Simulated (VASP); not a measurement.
# PbAu2 with r2SCAN + rVV10: from relaxation to properties

Aim: relax PbAu2 with r2SCAN + rVV10, compute its properties on that cell and hold them against experiment. The steps: relaxing cell and atoms (r2SCAN + rVV10), second relaxation, density, ELF and potential (r2SCAN + rVV10), band structure (r2SCAN + rVV10), density of states (r2SCAN + rVV10) and electric field gradients (r2SCAN + rVV10). The start is a cell from a database of measured crystal structures.

Main program and level: VASP 6.6.1; r2SCAN with rVV10; plane waves and PAW (Pb_d, Au).

**What experiment says.**

For Au2Pb, cubic Laves phase (ball-milled crystals grown from lead flux, 300 K), “Free-carrier dynamics in Au2Pb probed by optical conductivity measurements” (2018, arxiv:1810.10487) gives, by powder X-ray diffraction, Mo K-alpha: lattice constant a (cubic lattice constant a) 7.911 ± 0.001 Å [room-temperature value from ball-milled powder of flux-grown crystals].

Most raw output is cut from this account.

The database entry behind the starting cell is an old determination (1934), so it need not match the best structure at ambient conditions.

**1. The starting structure**

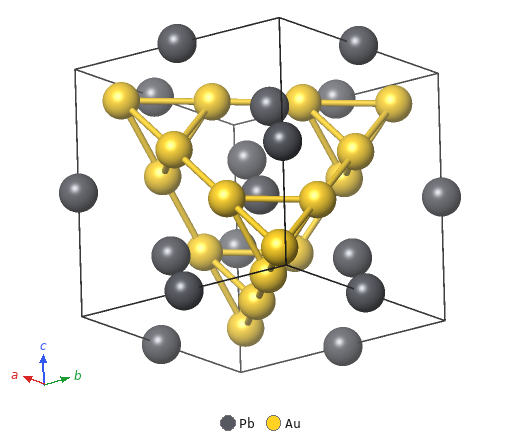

Start, viewed from a free direction; lead dark grey, gold yellow. This picture shows the conventional cell, with its axes. Some periodic images of atoms are drawn too.

**2. Relaxing cell and atoms (r2SCAN + rVV10)**

Properties are meant for the cell that this level of theory prefers, so cell and atoms are relaxed first (ISIF = 3) until forces and stress are small; EDIFFG sets the threshold. r2SCAN adds the kinetic-energy density, costs more than a GGA and is run with LASPH. LUSE_VDW switches on a nonlocal correlation term for dispersion.

INCAR reads:

```
SYSTEM = PbAu2
PREC = Accurate
ENCUT = 400
EDIFF = 1E-06
NELM = 100
ISMEAR = 1
SIGMA = 0.2
LREAL = .FALSE.
ALGO = Normal
METAGGA = R2SCAN
LUSE_VDW = .TRUE.
IVDW_NL = 2
BPARAM = 11.95
CPARAM = 0.0093
LASPH = .TRUE.
NBANDS = 44
LORBIT = 11
LWAVE = .FALSE.
LCHARG = .FALSE.
KPAR = 4
IBRION = 2
NSW = 60
ISIF = 3
EDIFFG = -0.01
```

POSCAR reads:

```
PbAu2
1.0
    0.0000000000      3.9635000000      3.9635000000
    3.9635000000      0.0000000000      3.9635000000
    3.9635000000      3.9635000000      0.0000000000
Pb Au
2 4
Direct
    0.0000000000      0.0000000000      0.0000000000
    0.2500000000      0.2500000000      0.2500000000
    0.6250000000      0.6250000000      0.6250000000
    0.1250000000      0.6250000000      0.6250000000
    0.6250000000      0.6250000000      0.1250000000
    0.6250000000      0.1250000000      0.6250000000
```

KPOINTS reads:

```
Automatic mesh
0
Gamma
5 5 5
0 0 0
```

Potentials, in the order of the species: Pb_d and Au (PBE family, release 64).

Started as:

```
$ mpirun -np 4 vasp_std
```

Run time: 3.9 min. Hardware: 4 MPI ranks of Intel Xeon 6975P-C (Granite Rapids), shared host; peak memory 2 GiB; 15 min of CPU time.

This mesh shows a gap, but another run on the same cell finds none, so it misses the points where the bands meet. The PAW data sets were made with PBE, which is usual practice but a small mismatch for other functionals. The run keeps the 48 symmetry operations of its start, so it cannot find a distortion of lower symmetry.

Step by step:

| step | energy less that of the first step (eV) | largest force (eV/Å) | pressure (GPa) | volume (Å³) |
| --- | --- | --- | --- | --- |
| 1 | 0.0000 | 0.0000 | 3.29 | 124.53 |
| 2 | 0.0075 | 0.0000 | -3.15 | 132.37 |
| 3 | -0.0359 | 0.0000 | -0.01 | 128.15 |

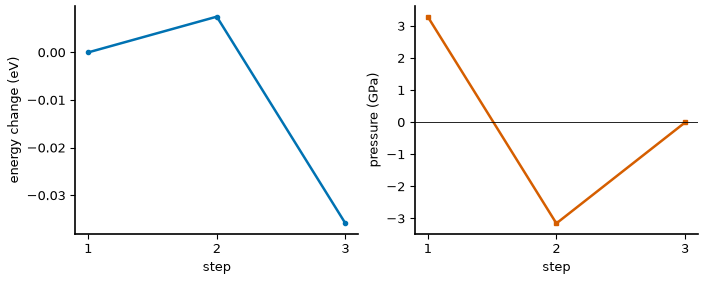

Energy and pressure along the relaxation.

| conventional cell, symmetrised | before | after | change |
| --- | --- | --- | --- |
| a (Å) | 7.927 | 8.003 | +1.0 % |
| b (Å) | 7.927 | 8.003 | +1.0 % |
| c (Å) | 7.927 | 8.003 | +1.0 % |
| volume (Å³/atom) | 20.75 | 21.36 | +2.9 % |

The relaxed structure:

```xyz
6
Lattice="0.0000 4.0016 4.0016 4.0016 0.0000 4.0016 4.0016 4.0016 0.0000" Properties=species:S:1:pos:R:3 pbc="T T T"
Pb    0.0000    0.0000    0.0000
Pb    2.0008    2.0008    2.0008
Au    5.0020    5.0020    5.0020
Au    5.0020    3.0012    3.0012
Au    3.0012    3.0012    5.0020
Au    3.0012    5.0020    3.0012
```

Numbers from this step:

| Quantity | Value |
| --- | --- |
| electrons | 72 |
| bands | 44 |
| irreducible k points | 10 |
| symmetry operations | 48 |
| free energy (TOTEN) | -313.6679 eV |
| energy at zero smearing | -313.6734 eV |
| Fermi energy | 7.967 eV |
| pressure | -0.008026 GPa |
| SCF cycles over all ionic steps | 33 |

It ends with forces that vanish by symmetry and a pressure of -0.01 GPa. The volume lies +2.9 % from that of the database's start.

**3. Second relaxation**

The basis stayed that of the start cell while the cell moved. A rerun from the cell reached resets it; the error of the finite cutoff stays.

INCAR is that of step 2.

Changes to POSCAR since step 2:

```diff
@@ -2,5 +2,5 @@
 1.0
-    0.0000000000      3.9635000000      3.9635000000
-    3.9635000000      0.0000000000      3.9635000000
-    3.9635000000      3.9635000000      0.0000000000
+    0.0000000000      4.0015673368      4.0015673368
+    4.0015673368      0.0000000000      4.0015673368
+    4.0015673368      4.0015673368      0.0000000000
 Pb Au
```

KPOINTS is that of step 2.

Started as:

```
$ mpirun -np 4 vasp_std
```

Wall time 83 s (4 MPI ranks); peak memory 2 GiB; 5.5 min of CPU time.

Little changed from the start: no atom moved by 0.005 Å and no cell edge by 0.1 %.

Numbers from this step:

- free energy (TOTEN): -313.6709 eV
- energy at zero smearing: -313.6765 eV
- pressure: 0.04146 GPa
- SCF cycles over all ionic steps: 14

It ends with forces that vanish by symmetry and a pressure of 0.04 GPa. The volume moved by under 0.01 %: the run met its threshold at the first step.

**4. Density, ELF and potential (r2SCAN + rVV10)**

The relaxed cell gets a fresh self-consistent run, on a basis set for its own volume, to fix the density and to check the remaining stress.

Changes to INCAR since step 3:

```diff
@@ -18,7 +18,5 @@
 LWAVE = .FALSE.
-LCHARG = .FALSE.
-KPAR = 4
-IBRION = 2
-NSW = 60
-ISIF = 3
-EDIFFG = -0.01
+LCHARG = .TRUE.
+ISIF = 2
+LELF = .TRUE.
+LVHAR = .TRUE.
```

POSCAR is that of step 3.

KPOINTS is that of step 3.

Started as:

```
$ mpirun -np 4 vasp_std
```

It took 38 s on 4 MPI ranks; peak memory 0.94 GiB; 2.5 min of CPU time.

This step gave:

```
electronic steps : 14
```

Valence electrons inside each PAW sphere by angular momentum. Sphere charges, by row:

| atom | s (e) | p (e) | d (e) | tot (e) |
| --- | --- | --- | --- | --- |
| Pb1 | 1.414 | 0.664 | 9.814 | 11.89 |
| Pb2 | 1.414 | 0.664 | 9.814 | 11.89 |
| Au3 | 0.595 | 0.321 | 8.764 | 9.68 |
| Au4 | 0.595 | 0.321 | 8.764 | 9.68 |
| Au5 | 0.595 | 0.321 | 8.764 | 9.68 |
| Au6 | 0.595 | 0.321 | 8.764 | 9.68 |

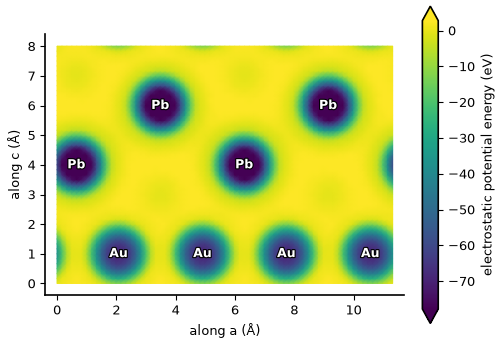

Electrostatic potential energy in the ac plane of a cell with a along [110], b along [-110] and c along [001] of the cube at fractional y = 0.000, with atoms of Pb and Au within 0.2 Å of it. With pseudopotentials it is smooth inside the atoms' cores, unlike the true potential. The map starts off the cell's origin, so that atoms lie inside it.

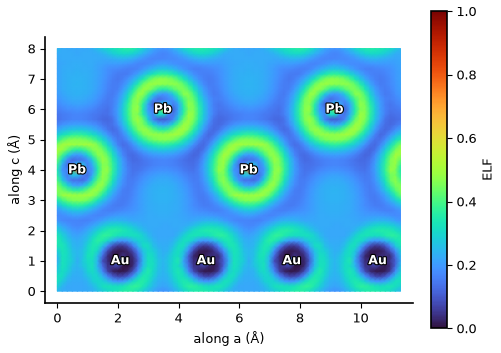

ELF in the ac plane of a cell with a along [110], b along [-110] and c along [001] of the cube at fractional y = 0.000, with atoms of Pb and Au within 0.2 Å of it. It is the smooth field of the valence electrons, not physical close to the nuclei. The map starts off the cell's origin, so that atoms lie inside it.

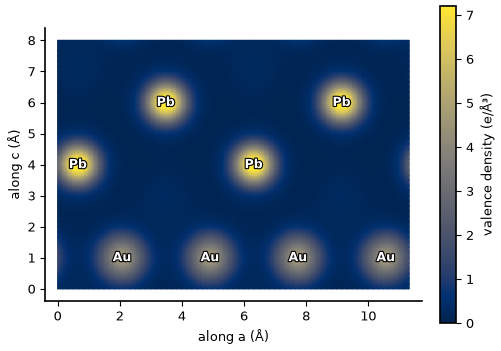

Valence density in the ac plane of a cell with a along [110], b along [-110] and c along [001] of the cube at fractional y = 0.000, with atoms of Pb and Au within 0.2 Å of it. It is the smooth field of the valence electrons, not physical close to the nuclei. The map starts off the cell's origin, so that atoms lie inside it.

In this run the pressure is 0.04 GPa, small enough to go on.

**5. Band structure (r2SCAN + rVV10)**

The mesh alone shows little of the dispersion and can miss band extrema, so KPOINTS_OPT adds a path through the symmetry points after the self-consistent cycle.

Changes to INCAR since step 4:

```diff
@@ -15,8 +15,6 @@
 LASPH = .TRUE.
-NBANDS = 44
+NBANDS = 54
 LORBIT = 11
 LWAVE = .FALSE.
-LCHARG = .TRUE.
-ISIF = 2
-LELF = .TRUE.
-LVHAR = .TRUE.
+LCHARG = .FALSE.
+KPAR = 4
```

POSCAR is that of step 4.

KPOINTS is that of step 4.

KPOINTS_OPT reads:

```
Line mode
16
Line-mode
Reciprocal
  0.00000000   0.00000000   0.00000000 GAMMA
  0.50000000   0.00000000   0.50000000 X

  0.50000000   0.00000000   0.50000000 X
  0.50000000   0.25000000   0.75000000 W

  0.50000000   0.25000000   0.75000000 W
  0.37500000   0.37500000   0.75000000 K

  0.37500000   0.37500000   0.75000000 K
  0.00000000   0.00000000   0.00000000 GAMMA

  0.00000000   0.00000000   0.00000000 GAMMA
  0.50000000   0.50000000   0.50000000 L

  0.50000000   0.50000000   0.50000000 L
  0.62500000   0.25000000   0.62500000 U

  0.62500000   0.25000000   0.62500000 U
  0.50000000   0.25000000   0.75000000 W

  0.50000000   0.25000000   0.75000000 W
  0.50000000   0.50000000   0.50000000 L

  0.50000000   0.50000000   0.50000000 L
  0.37500000   0.37500000   0.75000000 K

  0.62500000   0.25000000   0.62500000 U
  0.50000000   0.00000000   0.50000000 X
```

Started as:

```
$ mpirun -np 4 vasp_std
```

Run time: 5 min. Hardware: 4 MPI ranks; peak memory 2 GiB; 20 min of CPU time.

The k-mesh is coarse for a metal. Spin-orbit coupling is off here; with elements this heavy it splits and shifts levels by tenths of an eV or more.

Numbers from this step:

* bands: 54
* Fermi energy: 7.968 eV
* pressure: 0.03608 GPa
* metallic: yes

Electronic bands along the path, in eV, zero at the Fermi level; # counts the bands kept:

| point | #23 | #24 | #25 | #26 | #27 | #28 | #29 | #30 |
| --- | --- | --- | --- | --- | --- | --- | --- | --- |
| Γ | -1.41 | -0.62 | -0.62 | -0.62 | 0.78 | 1.60 | 1.60 | 1.60 |
| X | -2.91 | -2.91 | -0.73 | -0.73 | 3.10 | 3.10 | 4.44 | 4.44 |
| W | -2.46 | -2.46 | -0.01 | -0.01 | 0.91 | 0.91 | 4.78 | 4.78 |
| K | -2.68 | -2.56 | -0.69 | -0.04 | 1.69 | 1.96 | 3.65 | 3.95 |
| Γ | -1.41 | -0.62 | -0.62 | -0.62 | 0.78 | 1.60 | 1.60 | 1.60 |
| L | -1.90 | -1.41 | -0.75 | -0.75 | 1.58 | 1.58 | 2.04 | 4.08 |
| U | -2.68 | -2.56 | -0.69 | -0.04 | 1.69 | 1.96 | 3.65 | 3.95 |
| W | -2.46 | -2.46 | -0.01 | -0.01 | 0.91 | 0.91 | 4.78 | 4.78 |
| L | -1.90 | -1.41 | -0.75 | -0.75 | 1.58 | 1.58 | 2.04 | 4.08 |
| K | -2.68 | -2.56 | -0.69 | -0.04 | 1.69 | 1.96 | 3.65 | 3.95 |
| jump to U | -2.68 | -2.56 | -0.69 | -0.04 | 1.69 | 1.96 | 3.65 | 3.95 |
| X | -2.91 | -2.91 | -0.73 | -0.73 | 3.10 | 3.10 | 4.44 | 4.44 |

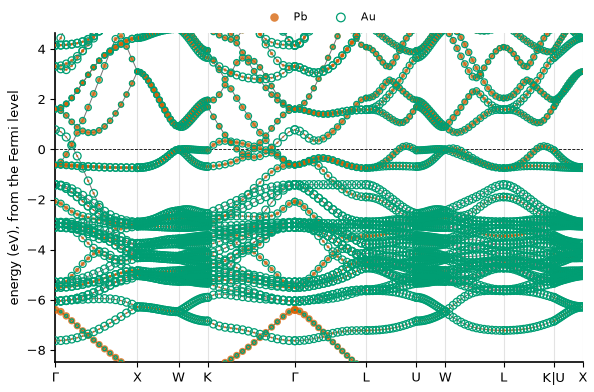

Electronic bands along the path; dots are coloured as in the legend, and their area grows with the weight.

There is no gap at this level.

**6. Density of states (r2SCAN + rVV10)**

A density of states needs more k-points than a total energy; ISMEAR = -5 takes tetrahedra, and LORBIT projects the states on the PAW spheres. The mesh is finer than in the run before.

Changes to INCAR since step 5:

```diff
@@ -5,3 +5,3 @@
 NELM = 100
-ISMEAR = 1
+ISMEAR = -5
 SIGMA = 0.2
@@ -20 +20,2 @@
 KPAR = 4
+NEDOS = 2001
```

POSCAR is that of step 5.

KPOINTS reads:

```
Automatic mesh
0
Gamma
7 7 7
0 0 0
```

Started as:

```
$ mpirun -np 4 vasp_std
```

The job ended after 1.8 min (4 MPI ranks; peak memory 2.1 GiB; 7.2 min of CPU time).

With tetrahedra the forces and stress of a metal are not exact derivatives of the energy.

Numbers from this step:

| Quantity | Value |
| --- | --- |
| electronic steps | 15 |
| irreducible k points | 20 |
| free energy (TOTEN) | -313.6922 eV |
| Fermi energy | 8.279 eV |
| pressure | 0.3746 GPa |
| DOS at the Fermi level | 0.03285 states/eV/cell |

The density of states has structure finer than the step of the table below, so its rows give means over 1 eV, whole bins alone (the curve runs from -12.0 to 3.82 eV). Peaks (eV: height): total -5.5: 19.7, -3.9: 18.4, -3.7: 15.8, -3.3: 26.5; Au d -5.5: 14.8, -3.9: 14.9, -3.3: 23.4, -3.2: 13.3; Pb p -5.2: 0.499, -0.8: 1.42, 0.6: 0.517, 2.1: 0.530; Au s -7.5: 1.24, -6.2: 0.997, -5.5: 0.550, -3.3: 0.487; Au p -4.6: 0.347, -3.9: 0.313, -0.8: 0.712, 0.6: 0.333.

States under -12.0 eV and over 3.8 eV are left out. The density of states by energy, zero at the Fermi level; means over each step; values in states/eV/cell:

| energy (eV) | total | Au d | Pb p | Au s | Au p | Pb s |
| --- | --- | --- | --- | --- | --- | --- |
| -11 | 0.457 | 0.00157 | 0.00236 | 0.0584 | 0.00465 | 0.203 |
| -10 | 1.48 | 0.0245 | 0.0130 | 0.0885 | 0.0323 | 0.752 |
| -9 | 1.44 | 0.115 | 0.0227 | 0.0528 | 0.0227 | 0.738 |
| -8 | 0.994 | 0.293 | 0.0108 | 0.0976 | 0.0125 | 0.318 |
| -7 | 1.63 | 0.597 | 0.0261 | 0.418 | 0.0518 | 0.0946 |
| -6 | 6.95 | 4.89 | 0.130 | 0.489 | 0.111 | 0.0156 |
| -5 | 10.9 | 8.04 | 0.290 | 0.259 | 0.240 | 0.0826 |
| -4 | 11.0 | 8.82 | 0.117 | 0.235 | 0.193 | 0.223 |
| -3 | 10.8 | 9.12 | 0.0470 | 0.309 | 0.157 | 0.219 |
| -2 | 2.26 | 1.65 | 0.0278 | 0.146 | 0.120 | 0.0359 |
| -1 | 3.59 | 1.32 | 0.561 | 0.174 | 0.291 | 0.108 |
| 0 | 1.47 | 0.287 | 0.247 | 0.138 | 0.174 | 0.0851 |
| 1 | 1.57 | 0.259 | 0.295 | 0.132 | 0.195 | 0.0674 |
| 2 | 2.06 | 0.353 | 0.403 | 0.198 | 0.232 | 0.0426 |
| 3 | 2.41 | 0.385 | 0.446 | 0.425 | 0.195 | 0.0249 |

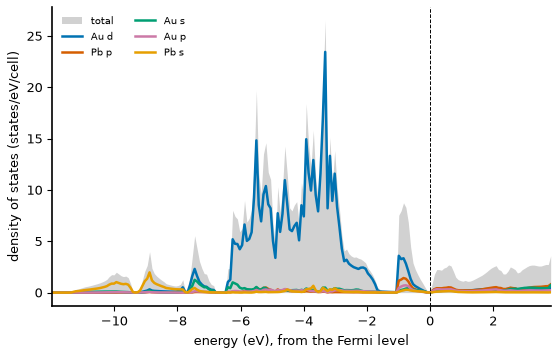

Density of states against energy.

The finer mesh and the other smearing move the Fermi level by +0.31 eV from the 5×5×5 run, one measure of the sampling error in the zero of the bands above. Of the states within 0.3 eV of the Fermi level, the largest shares in the PAW spheres are Pb p 18 %, Au d 17 % and Au p 13 %. The rest lies in smaller channels or between the spheres.

**7. Electric field gradients (r2SCAN + rVV10)**

Field gradients probe how far the charge around each nucleus departs from cubic symmetry; LASPH keeps the non-spherical terms inside the spheres.

INCAR reads:

```
SYSTEM = PbAu2
PREC = Accurate
ENCUT = 400
EDIFF = 1E-07
NELM = 100
ISMEAR = 1
SIGMA = 0.2
LREAL = .FALSE.
ALGO = Normal
METAGGA = R2SCAN
LUSE_VDW = .TRUE.
IVDW_NL = 2
BPARAM = 11.95
CPARAM = 0.0093
LASPH = .TRUE.
NBANDS = 44
LORBIT = 11
LWAVE = .FALSE.
LCHARG = .FALSE.
KPAR = 4
LEFG = .TRUE.
```

POSCAR is that of step 6.

KPOINTS reads:

```
Automatic mesh
0
Gamma
5 5 5
0 0 0
```

Started as:

```
$ mpirun -np 4 vasp_std
```

The job ended after 1.7 min (4 MPI ranks; peak memory 2 GiB).

Numbers from this step:

```yaml
electronic_steps: 17
bands: 44
irreducible_k_points: 10
free_energy_toten: -313.6709 eV
fermi_energy: 7.967 eV
pressure: 0.04303 GPa
```

Electric field gradients, by row:

| atom | Vxx (V/Å²) | Vyy (V/Å²) | Vzz (V/Å²) | asymmetry |
| --- | --- | --- | --- | --- |
| Pb1 | -0.001 | -0.001 | 0.002 | - |
| Pb2 | -0.001 | -0.001 | 0.002 | - |
| Au3 | 117.9 | 117.9 | -235.9 | 0 |
| Au4 | 117.9 | 117.9 | -235.9 | 0 |
| Au5 | 117.9 | 117.9 | -235.9 | 0 |
| Au6 | 117.9 | 117.9 | -235.9 | 0 |

The largest gradient, -235.87 V/Å², sits on Au3 and like sites; times the quadrupole moment of a nucleus that has one, it gives the coupling that NMR and NQR see.

**8. Results**

```
relaxed volume                            : 21.36 Å³/atom
relaxed conventional cell a, b, c         : 8.003, 8.003, 8.003 Å
space group after relaxing, within 0.02 Å : Fd-3m (No. 227)
band gap                                  : none, a metal
DOS at the Fermi level                    : 0.0329 states/eV/cell
largest field gradient Vzz                : -235.87 V/Å² on Au3
```

With r2SCAN + rVV10, PbAu2 relaxes to 21.36 Å³/atom in space group Fd-3m (held by the symmetry of the run) and comes out as a metal. Against the listed cell the volume lies +2.9 %. Band structure (r2SCAN + rVV10): Of the bands kept, 1 crosses the Fermi level on this path. Spin-orbit coupling is left out, and with elements this heavy it would split and shift bands near the Fermi level. No search among competing phases was made, and a listed structure need not be the one stable at ambient conditions. All values are for a static lattice at zero temperature.

Calculation against experiment:

```
              quantity  measured  r2SCAN with rVV10
lattice constant a (Å)     7.911     8.003 (+1.2 %)
```

Measured values from arxiv:1810.10487 (2018).

**Verdict.** The lattice constant a is off by +1.2 %: fair agreement. The grades are ours: good and fair within 0.7 and 1.5 % for the lattice constant a. For lattice constants the calculation has a static lattice, without zero-point motion or thermal expansion (measured at up to 300 K). As a rule both would widen the computed cell, so the excess over experiment is if anything larger than shown.

[Lines on the potential files, build, host, timing and source positions are cut from VASP's logs without a mark.]

[Logs are printed without paths, hosts, clocks, repeated set-up lines and the standing remarks that a program may print on its own settings, such as how far it seeks lower states.]

[Hosts, paths, dates, database ids (printed as entryN), source tags and the programs' standing remarks are cut or masked in the printed files.]

[A measured line is paired with the nearest computed mode of its activity, which favours agreement.]

[In band tables of VASP the shares of atoms and orbitals are scaled to a sum of 1 inside the atoms' spheres.]
